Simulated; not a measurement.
## The substitutional impurity Tl_Al in AlN (F-43m) at charge −2

Aim: the structure, spin and electronic states of Tl_Al in AlN (F-43m) with charge −2. The model is a cell of 54 host atoms with 1 Al taken out and 1 Tl put in.

Calculated with an electronic-structure code; plane-wave PAW DFT, r2SCAN; relaxation and single points of a defect supercell at fixed charge in a uniform background.

## Step 1: Starting point

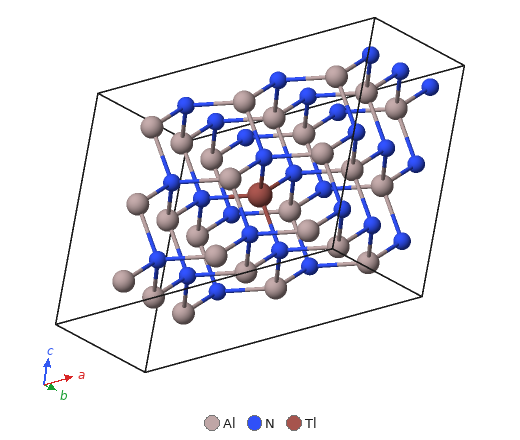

Start, viewed slightly off an axis; aluminium light grey, nitrogen blue, thallium brown.

The cell holds 54 atoms: 26 Al, 27 N and 1 Tl. Cell: a = 9.269 Å, b = 9.269 Å, c = 9.269 Å, α = 60.0°, β = 60.0°, γ = 60.0°. It derives from AlN (space group F-43m). Nearest the centre at fractional (0.333, 0.667, 0.667): Tl35 at 0.00 Å, N34 at 1.89 Å, N30 at 1.89 Å, N18 at 1.89 Å, N36 at 1.89 Å, Al23 at 3.09 Å, Al31 at 3.09 Å, Al5 at 3.09 Å. The cell carries charge −2.

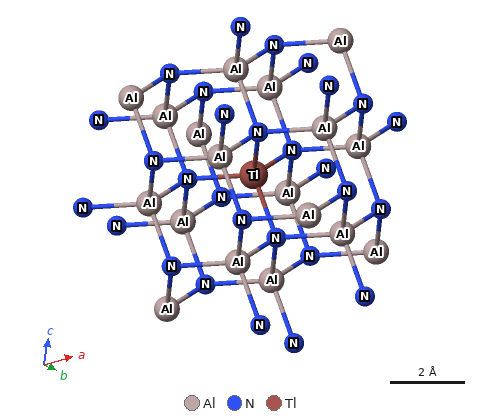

The atoms within 5 Å of the centre.

Coordinates:

```xyz
54
Lattice="0.0000 6.5542 6.5542 6.5542 0.0000 6.5542 6.5542 6.5542 0.0000" Properties=species:S:1:pos:R:3 pbc="T T T"
Al    0.0000    0.0000    0.0000
N     1.0924    1.0924    1.0924
Al    2.1847    2.1847    0.0000
N     3.2771    3.2771    1.0924
Al    4.3695    4.3695    0.0000
N     5.4618    5.4618    1.0924
Al    2.1847    0.0000    2.1847
N     3.2771    1.0924    3.2771
Al    4.3695    2.1847    2.1847
N     5.4618    3.2771    3.2771
Al    6.5542    4.3695    2.1847
N     7.6466    5.4618    3.2771
Al    4.3695    0.0000    4.3695
N     5.4618    1.0924    5.4618
Al    6.5542    2.1847    4.3695
N     7.6466    3.2771    5.4618
Al    8.7389    4.3695    4.3695
N     9.8313    5.4618    5.4618
Al    0.0000    2.1847    2.1847
N     1.0924    3.2771    3.2771
Al    2.1847    4.3695    2.1847
N     3.2771    5.4618    3.2771
Al    4.3695    6.5542    2.1847
N     5.4618    7.6466    3.2771
Al    2.1847    2.1847    4.3695
N     3.2771    3.2771    5.4618
Al    4.3695    4.3695    4.3695
N     5.4618    5.4618    5.4618
Al    6.5542    6.5542    4.3695
N     7.6466    7.6466    5.4618
Al    4.3695    2.1847    6.5542
N     5.4618    3.2771    7.6466
Al    6.5542    4.3695    6.5542
N     7.6466    5.4618    7.6466
Tl    8.7389    6.5542    6.5542
N     9.8313    7.6466    7.6466
Al    0.0000    4.3695    4.3695
N     1.0924    5.4618    5.4618
Al    2.1847    6.5542    4.3695
N     3.2771    7.6466    5.4618
Al    4.3695    8.7389    4.3695
N     5.4618    9.8313    5.4618
Al    2.1847    4.3695    6.5542
N     3.2771    5.4618    7.6466
Al    4.3695    6.5542    6.5542
N     5.4618    7.6466    7.6466
Al    6.5542    8.7389    6.5542
N     7.6466    9.8313    7.6466
Al    4.3695    4.3695    8.7389
N     5.4618    5.4618    9.8313
Al    6.5542    6.5542    8.7389
N     7.6466    7.6466    9.8313
Al    8.7389    8.7389    8.7389
N     9.8313    9.8313    9.8313
```

The host's dielectric constants go in as inputs: 4.64 for the electrons alone, 8.51 with the ions, computed on the host (DFPT, PBEsol, on the r2SCAN cell), and a cell off the functional's own equilibrium shifts the ionic part.

The cell's shortest repeat is 9.3 Å.

## Step 2: Relaxation, r2SCAN

Random displacements of about 0.05 Å break the site symmetry at the start, so that the relaxation can reach a distorted minimum if there is one. Forces are taken at one point at (¼, ¼, ¼). The cell holds 2 electrons more than the neutral one, with a uniform background that keeps it neutral on the whole.

The input, qm2.relax/input.yaml:

```yaml
crystal:
  lattice:
    - [0.0, 6.55418986, 6.55418986]
    - [6.55418986, 0.0, 6.55418986]
    - [6.55418986, 6.55418986, 0.0]
  atoms:
    - { symbol: Al, position: [0.0, 0.0, 0.0] }
    - { symbol: "N", position: [0.08333333, 0.08333333, 0.08333333] }
    - { symbol: Al, position: [0.0, 0.0, 0.33333333] }
    - { symbol: "N", position: [0.08333333, 0.08333333, 0.41666667] }
    - { symbol: Al, position: [0.0, 0.0, 0.66666667] }
    - { symbol: "N", position: [0.08333333, 0.08333333, 0.75] }
    - { symbol: Al, position: [0.0, 0.33333333, 0.0] }
    - { symbol: "N", position: [0.08333333, 0.41666667, 0.08333333] }
    - { symbol: Al, position: [0.0, 0.33333333, 0.33333333] }
    - { symbol: "N", position: [0.08333333, 0.41666667, 0.41666667] }
    - { symbol: Al, position: [0.0, 0.33333333, 0.66666667] }
    - { symbol: "N", position: [0.08333333, 0.41666667, 0.75] }
    - { symbol: Al, position: [0.0, 0.66666667, 0.0] }
    - { symbol: "N", position: [0.08333333, 0.75, 0.08333333] }
    - { symbol: Al, position: [0.0, 0.66666667, 0.33333333] }
    - { symbol: "N", position: [0.08333333, 0.75, 0.41666667] }
    - { symbol: Al, position: [0.0, 0.66666667, 0.66666667] }
    - { symbol: "N", position: [0.08333333, 0.75, 0.75] }
    - { symbol: Al, position: [0.33333333, 0.0, 0.0] }
    - { symbol: "N", position: [0.41666667, 0.08333333, 0.08333333] }
    - { symbol: Al, position: [0.33333333, 0.0, 0.33333333] }
    - { symbol: "N", position: [0.41666667, 0.08333333, 0.41666667] }
    - { symbol: Al, position: [0.33333333, 0.0, 0.66666667] }
    - { symbol: "N", position: [0.41666667, 0.08333333, 0.75] }
    - { symbol: Al, position: [0.33333333, 0.33333333, 0.0] }
    - { symbol: "N", position: [0.41666667, 0.41666667, 0.08333333] }
    - { symbol: Al, position: [0.33333333, 0.33333333, 0.33333333] }
    - { symbol: "N", position: [0.41666667, 0.41666667, 0.41666667] }
    - { symbol: Al, position: [0.33333333, 0.33333333, 0.66666667] }
    - { symbol: "N", position: [0.41666667, 0.41666667, 0.75] }
    - { symbol: Al, position: [0.33333333, 0.66666667, 0.0] }
    - { symbol: "N", position: [0.41666667, 0.75, 0.08333333] }
    - { symbol: Al, position: [0.33333333, 0.66666667, 0.33333333] }
    - { symbol: "N", position: [0.41666667, 0.75, 0.41666667] }
    - { symbol: Tl, position: [0.33333333, 0.66666667, 0.66666667] }
    - { symbol: "N", position: [0.41666667, 0.75, 0.75] }
    - { symbol: Al, position: [0.66666667, 0.0, 0.0] }
    - { symbol: "N", position: [0.75, 0.08333333, 0.08333333] }
    - { symbol: Al, position: [0.66666667, 0.0, 0.33333333] }
    - { symbol: "N", position: [0.75, 0.08333333, 0.41666667] }
    - { symbol: Al, position: [0.66666667, 0.0, 0.66666667] }
    - { symbol: "N", position: [0.75, 0.08333333, 0.75] }
    - { symbol: Al, position: [0.66666667, 0.33333333, 0.0] }
    - { symbol: "N", position: [0.75, 0.41666667, 0.08333333] }
    - { symbol: Al, position: [0.66666667, 0.33333333, 0.33333333] }
    - { symbol: "N", position: [0.75, 0.41666667, 0.41666667] }
    - { symbol: Al, position: [0.66666667, 0.33333333, 0.66666667] }
    - { symbol: "N", position: [0.75, 0.41666667, 0.75] }
    - { symbol: Al, position: [0.66666667, 0.66666667, 0.0] }
    - { symbol: "N", position: [0.75, 0.75, 0.08333333] }
    - { symbol: Al, position: [0.66666667, 0.66666667, 0.33333333] }
    - { symbol: "N", position: [0.75, 0.75, 0.41666667] }
    - { symbol: Al, position: [0.66666667, 0.66666667, 0.66666667] }
    - { symbol: "N", position: [0.75, 0.75, 0.75] }
  host:
    repeats: [3, 3, 3]
    atoms:
      - { symbol: Al, position: [0.0, 0.0, 0.0] }
      - { symbol: "N", position: [0.25, 0.25, 0.25] }
total_charge: -2
basis:
  ecutwfc: 500
  xc_grid: 2
hamiltonian:
  xc: r2scan
  pseudopotentials: { kind: paw, paw: { folder: soft_1 } }
kpoints:
  mp_grid: { grid: [1, 1, 1], shift: [0.25, 0.25, 0.25] }
scf:
  occupations: { method: fixed }
  max_iter: 80
output:
  forces: true
  charged_corrections:
    epsilon: 4.64
    static_epsilon: 8.51
    defect_position: [0.333333, 0.666667, 0.666667]
relax:
  f_tol: 0.02
  max_steps: 80
  random_displacement: { amplitude: 0.05, seed: 3808 }
checkpoint:
  write: "../qm2.relax.run"
  compress: false
  write_wavefunctions: true
  write_every: 100000
```

Run with:

```bash
dft run input.yaml --threads 4 --pin off --max-ram 7536MiB --backend cpu --events-out ev --progress --plain --runs-dir out
```

Numbers of over 12 decimals in the logs are rounded to 6 here.

Output:

```text
[... repeated set-up lines and file paths are left out, and long positions are rounded to six places ...]
Engine: dft, x86_64-unknown-linux-gnu
Pseudopotentials: kind: paw
Pseudopotential: Al, paw, valence charge 3, recommended cutoff 500 eV (meta_gga), soft_1/Al.paw
Pseudopotential: N, paw, valence charge 5, recommended cutoff 500 eV (meta_gga), soft_1/N.paw
Pseudopotential: Tl, paw, valence charge 13, recommended cutoff 500 eV (meta_gga), soft_1/Tl.paw
Functional definition: r2SCAN
  parameter k0 = 0.174
  parameter k1 = 0.065
  parameter a1 = 4.9479
  exchange = r2scan_x(k0 = k0, k1 = k1, a1 = a1)
  correlation = r2scan_c
Crystal: 54 atoms, lattice volume = 563.102 Å³
Basis set: ecut = 500 eV, 14331 PW (Γ), exchange–correlation on 144×144×144 points (8 copies of the dense FFT grid, shifted against one another)
Bands: 168, of which v1, the nominal top of the filled ones, is band 114 counted from 1 (113 counted from 0)
Symmetry: 1 space group operations
k-points: 1
Non-local potential: Al, projectors of the file, l = 0: 2, l = 1: 2, l = 2: 1
Non-local potential: N, projectors of the file, l = 0: 2, l = 1: 2, l = 2: 1
Non-local potential: Tl, projectors of the file, l = 0: 2, l = 1: 2, l = 2: 2, l = 3: 1
PAW form: soft (Blöchl's): semilocal exchange-correlation on the pseudo side does not see the compensation charge
PAW frozen core: Al, regenerated for the run's functional (the file was generated under x = pbe(κ = 0.804, μ = 0.219515), c = pbe(β = 0.066725))
PAW frozen core: N, regenerated for the run's functional (the file was generated under x = pbe(κ = 0.804, μ = 0.219515), c = pbe(β = 0.066725))
PAW frozen core: Tl, regenerated for the run's functional (the file was generated under x = pbe(κ = 0.804, μ = 0.219515), c = pbe(β = 0.066725))
PAW one-centre angular grid: Al, 302 points (default); XC on 160 Gauss nodes
PAW one-centre angular grid: N, 302 points (default); XC on 160 Gauss nodes
PAW one-centre angular grid: Tl, 590 points (default); XC on 160 Gauss nodes
Initial density: superposition of atomic densities (chi_scale 0.1, normalization cell, long waves kept (reshape's long-wave potential 0.27 eV rms))
Initial wavefunctions: pseudopotential atomic-orbital guess
Functional: x = r2scan, c = r2scan; τ floored in thin density (d = 2e-4 eV/Å³)
SCF iter   1: F=—  HF=-35973.757652 eV  |F-HF|=—  |Δ(HF+E_count)|=         —  Δρ=1.26e-1  dr2=1.13e2  dr2_τ=1.42e1  ethr=3.10e-3  ⟨swp⟩=5.0  Hψ=580  notcnv=0  defer=51
preconditioner: auto → Resta (q_TF=auto, 2.347 Å⁻¹)  ε∞=3.3  [insulator: Δε(μ)=1.030 eV  Ē_g=15.437 eV  n_scr=112 (ndim 8)  ℏωp=23.6 eV  f_vac=0.000  ε∞_Penn≈3.3]
SCF iter   2: F=—  HF=-35947.604312 eV  |F-HF|=—  |Δ(HF+E_count)|=    2.62e1  Δρ=4.58e-2  dr2=8.19e0  dr2_τ=2.39e0  ethr=3.10e-3  ⟨swp⟩=4.0  Hψ=376  notcnv=0  defer=48
SCF iter   3: F=—  HF=-35949.707013 eV  |F-HF|=—  |Δ(HF+E_count)|=    2.10e0  Δρ=2.33e-2  dr2=1.87e0  dr2_τ=1.10e-1  ethr=3.10e-3  ⟨swp⟩=3.0  Hψ=239  notcnv=0  defer=51
SCF iter   4: F=—  HF=-35949.991851 eV  |F-HF|=—  |Δ(HF+E_count)|=   2.85e-1  Δρ=3.78e-3  dr2=2.00e-1  dr2_τ=6.32e-3  ethr=8.21e-4  ⟨swp⟩=3.0  Hψ=238  notcnv=0  defer=51
SCF iter   5: F=—  HF=-35949.978902 eV  |F-HF|=—  |Δ(HF+E_count)|=   1.29e-2  Δρ=2.25e-3  dr2=5.71e-2  dr2_τ=2.10e-3  ethr=8.79e-5  ⟨swp⟩=3.0  Hψ=207  notcnv=0  defer=52
SCF iter   6: F=—  HF=-35949.976642 eV  |F-HF|=—  |Δ(HF+E_count)|=   2.26e-3  Δρ=6.76e-4  dr2=2.92e-3  dr2_τ=2.76e-4  ethr=2.50e-5  ⟨swp⟩=2.0  Hψ=129  notcnv=0  defer=52
SCF iter   7: F=—  HF=-35949.976912 eV  |F-HF|=—  |Δ(HF+E_count)|=   2.70e-4  Δρ=2.96e-4  dr2=6.00e-4  dr2_τ=2.13e-5  ethr=1.28e-6  ⟨swp⟩=2.0  Hψ=252  notcnv=0  defer=52
SCF iter   8: F=—  HF=-35949.977152 eV  |F-HF|=—  |Δ(HF+E_count)|=   2.40e-4  Δρ=1.72e-4  dr2=2.85e-4  dr2_τ=1.55e-5  ethr=2.63e-7  ⟨swp⟩=2.0  Hψ=207  notcnv=0  defer=52
SCF iter   9: F=—  HF=-35949.977136 eV  |F-HF|=—  |Δ(HF+E_count)|=   1.64e-5  Δρ=5.31e-5  dr2=2.67e-5  dr2_τ=1.60e-6  ethr=1.25e-7  ⟨swp⟩=3.0  Hψ=233  notcnv=0  defer=52
SCF iter  10: F=-35949.977136 eV  HF=-35949.977136 eV  |F-HF|=2.15e-9  |Δ(HF+E_count)|=   4.33e-7  Δρ=1.86e-5  dr2=2.63e-6  dr2_τ=1.86e-7  ethr=4.39e-9  ⟨swp⟩=4.0  Hψ=403  notcnv=0
SCF 1 converged in 10 iterations: F = -35949.977136 eV  dr2 = 2.63e-6
  greatest PAW one-centre occupation: 0.967 electrons in one spin orbital (limit 2), on the Tl atom at site 34 (counted from 0), in its partial waves of l = 2
relax step   1: F+E_penalty+E_count = -35949.97713597 eV  Δ(F+E_penalty+E_count) = +0.000e0 eV  max|allowed force component| = 7.520e0 eV/Å  Δτ_max = 0.0000 Å  (10 SCF iters, dr2 threshold 1.00e-5 eV, accepted)
[... the SCF cycles and remarks between the steps are left out from here to the last step ...]
relax step   2: F+E_penalty+E_count = -35954.62390286 eV  Δ(F+E_penalty+E_count) = -4.647e0 eV  max|allowed force component| = 2.417e0 eV/Å  Δτ_max = 0.1951 Å  (7 SCF iters, dr2 threshold 1.00e-4 eV, accepted)
relax step   3: F+E_penalty+E_count = -35956.18032066 eV  Δ(F+E_penalty+E_count) = -1.556e0 eV  max|allowed force component| = 5.545e-1 eV/Å  Δτ_max = 0.1670 Å  (6 SCF iters, dr2 threshold 1.00e-4 eV, accepted)
relax step   4: F+E_penalty+E_count = -35956.42858261 eV  Δ(F+E_penalty+E_count) = -2.483e-1 eV  max|allowed force component| = 1.996e-1 eV/Å  Δτ_max = 0.0932 Å  (6 SCF iters, dr2 threshold 1.92e-5 eV, accepted)
relax step   5: F+E_penalty+E_count = -35956.43721434 eV  Δ(F+E_penalty+E_count) = -8.632e-3 eV  max|allowed force component| = 1.043e-1 eV/Å  Δτ_max = 0.0114 Å  (6 SCF iters, dr2 threshold 2.49e-6 eV, accepted)
relax step   6: F+E_penalty+E_count = -35956.43871007 eV  Δ(F+E_penalty+E_count) = -1.496e-3 eV  max|allowed force component| = 1.171e-2 eV/Å  Δτ_max = 0.0035 Å  (5 SCF iters, dr2 threshold 1.41e-6 eV, accepted)
iter 1 solved again at ethr=2.31e-10 eV; its pass at ethr=3.10e-3 eV (dr2=5.26e-7 eV) is discarded
SCF iter   1: F=—  HF=-35956.438710 eV  |F-HF|=—  |Δ(HF+E_count)|=         —  Δρ=8.93e-6  dr2=5.27e-7  dr2_τ=7.33e-8  ethr=2.31e-10  ⟨swp⟩=1.0  Hψ=395  notcnv=0  defer=47
SCF iter   2: F=-35956.438710 eV  HF=-35956.438710 eV  |F-HF|=5.37e-9  |Δ(HF+E_count)|=   5.60e-8  Δρ=3.09e-6  dr2=5.86e-8  dr2_τ=1.62e-8  ethr=4.39e-11  ⟨swp⟩=3.0  Hψ=499  notcnv=0
SCF 7 converged in 2 iterations: F = -35956.438710 eV  dr2 = 5.86e-8
relax step   7: F+E_penalty+E_count = -35956.43871035 eV  Δ(F+E_penalty+E_count) = -2.729e-7 eV  max|allowed force component| = 1.189e-2 eV/Å  Δτ_max = 0.0000 Å  (2 SCF iters, accepted)
NSCF: frozen V_eff on 1 k-points
the band table was solved once a step of the walk had ended and its energy, with any forces and stress, was formed, with the checks that follow a solve (926 applications of the Hamiltonian). They found nothing against the state; [...]
iter 1 solved again at ethr=2.58e-11 eV; its pass at ethr=3.10e-3 eV (dr2=5.87e-8 eV) is discarded
SCF iter   1: F=—  HF=-35956.438710 eV  |F-HF|=—  |Δ(HF+E_count)|=         —  Δρ=3.10e-6  dr2=5.87e-8  dr2_τ=1.62e-8  ethr=2.58e-11  ⟨swp⟩=1.0  Hψ=470  notcnv=0
SCF iter   2: F=-35956.438710 eV  HF=-35956.438710 eV  |F-HF|=5.72e-9  |Δ(HF+E_count)|=   1.16e-8  Δρ=1.86e-6  dr2=2.19e-8  dr2_τ=8.83e-10  ethr=2.57e-11  ⟨swp⟩=3.0  Hψ=393  notcnv=0
SCF 8 converged in 2 iterations: F = -35956.438710 eV  dr2 = 2.19e-8
NSCF: frozen V_eff on 1 k-points
the band table was solved once a step of the walk had ended and its energy, with any forces and stress, was formed, with the checks that follow a solve (655 applications of the Hamiltonian). They found nothing against the state; [...]
SCF converged after 2 iterations
Free energy (F): -35956.438710 eV
Harris-Foulkes:  -35956.438710 eV  (|F-HF|=5.72e-9)
Internal energy: -35956.438710 eV  (E = F + TS)
E sigma→0 (E₀):  -35956.438710 eV
Fermi energy:    11.309615 eV
--- Per-component energies (eV) ---
  E_band       = 398.889642
  E_kinetic    = 4564.666806
  E_local      = -6647.046848  (includes V_loc(G=0)·N_el)
  E_nonlocal   = 1494.200324
  E_hartree    = 2522.548292
  E_xc         = -2764.139210
  E_vxc        = -3321.054337  (∫ρ·V_xc dr)
  E_paw        = -26079.189719  (= ΣΔE_a)
  E_vpaw       = -916.450196  (= ΣTr[D̂ρ^β])
  E_aug_tail   = -0.000150  (compensation charges beyond the density's cutoff)
  E_vtau       = 179.477247  (kinetic-family band-sum trace: ∫τ·v_τ [+ j·A + Jᵃ·Aᵃ] dr)
  E_ewald      = -9046.156699
  E_core_change = -1.321507  (= ΣΔE_core)
  E_smearing   = -0.000000  (= −TS)
  E_closure    = 0.000000  (closes the sum)
  E_deformation_potential = -35.137511  (in the stress; not in F)
  Σ components = -35956.438710   (vs F -35956.438710, Δ=0.00e0)
--- Forces (eV/Å), atoms counted from 1 ---
  atom   1  Al     0.00021073     0.00284460     0.00299695
  atom   2  N      0.00001940    -0.00327823    -0.00330882
  [... 2 atoms left out ...]
  atom   5  Al     0.00050737     0.00536474    -0.00650603
  [... 7 atoms left out ...]
  atom  13  Al     0.00378750     0.00069613     0.00112371
  [... 4 atoms left out ...]
  atom  18  N      0.00559012    -0.00257310    -0.00904254
  [... 4 atoms left out ...]
  atom  23  Al    -0.00439138     0.01073763    -0.00318555
  [... 6 atoms left out ...]
  atom  30  N      0.00345247     0.00249774     0.00041692
  atom  31  Al     0.00177162    -0.00202749     0.00896835
  [... 2 atoms left out ...]
  atom  34  N     -0.00881330    -0.00091084     0.00308775
  atom  35  Tl     0.00600044    -0.00322943     0.01180309
  atom  36  N     -0.00558746     0.00196023    -0.00710551
  [... 16 atoms left out ...]
  atom  53  Al     0.00864044    -0.00145001     0.00310319
  [... 1 atom left out ...]
  max |Σ_I F_I| component: 3.05e-3 eV/Å
--- Charged-cell corrections in eV (Makov–Payne, q = -2.000 e, ε = 8.510) ---
  F (periodic)     = -35956.438710  (uncorrected; the corrections below are reported, never added to it)
  E_corr1          = +1.183667  (monopole, q²α_M/2εL)
  F Makov-Payne    = -35955.255043  (F + E_corr1; no measured alignment; for a localised charge, not one spread in a band: unchecked)
  no potential alignment in this run, which stands beside a crystal: run the host's input off dft write-host-input, and read the two finished runs by dft place-levels (neither reads a slab, a wire or a sheet, whose cell leaves a vacuum)
--- Band table (eV) ---
  k-point 0: bands = ["-8.6580", "-7.9119", "-7.5109", "-7.5108", [... 160 left out ...] "18.6000", "18.9193", "19.0493", "19.0502"]
--- Relaxed structure (7 steps of the walk, 7 accepted, 0 SCFs on fresh bases) ---
  F+E_penalty+E_count = -35956.43871035 eV   max|allowed force component| = 1.189e-2 eV/Å
  atoms:
    - { symbol: Al, position: [0.000183, -0.000232, -0.000360] }
    - { symbol: N, position: [0.083825, 0.083504, 0.083409] }
    [... 2 atoms left out ...]
    - { symbol: Al, position: [-0.003580, 0.001342, 0.667993] }
    [... 7 atoms left out ...]
    - { symbol: Al, position: [-0.003464, 0.668184, 0.001000] }
    [... 4 atoms left out ...]
    - { symbol: N, position: [0.032922, 0.767298, 0.766906] }
    [... 4 atoms left out ...]
    - { symbol: Al, position: [0.334249, 0.001751, 0.667915] }
    [... 6 atoms left out ...]
    - { symbol: N, position: [0.433664, 0.365874, 0.767272] }
    - { symbol: Al, position: [0.334318, 0.668051, 0.001438] }
    [... 2 atoms left out ...]
    - { symbol: N, position: [0.433275, 0.767309, 0.366550] }
    - { symbol: Tl, position: [0.333724, 0.666917, 0.667403] }
    - { symbol: N, position: [0.434458, 0.768473, 0.768098] }
    [... 16 atoms left out ...]
    - { symbol: Al, position: [0.667789, 0.668033, 0.667984] }
    [... 1 atom left out ...]
```

The job ended after 82 s (4 threads of Intel Xeon Platinum 8259CL at 2.50GHz (Skylake/Cascade Lake), shared host; peak memory 1.3 GiB).

(Continued in part 2 of 2.)

[Logs are printed without paths, hosts, clocks, repeated set-up lines and the standing remarks that a program may print on its own settings, such as how far it seeks lower states.]

[Hosts, paths, dates, database ids (printed as entryN), source tags and the programs' standing remarks are cut or masked in the printed files.]

[A defect's name tells the site on which it was built; relaxed atoms can leave that site.]

[For some hosts the program warned that the k-mesh of the response run may be too coarse for force constants and the static dielectric constant; such warnings are not shown here.]
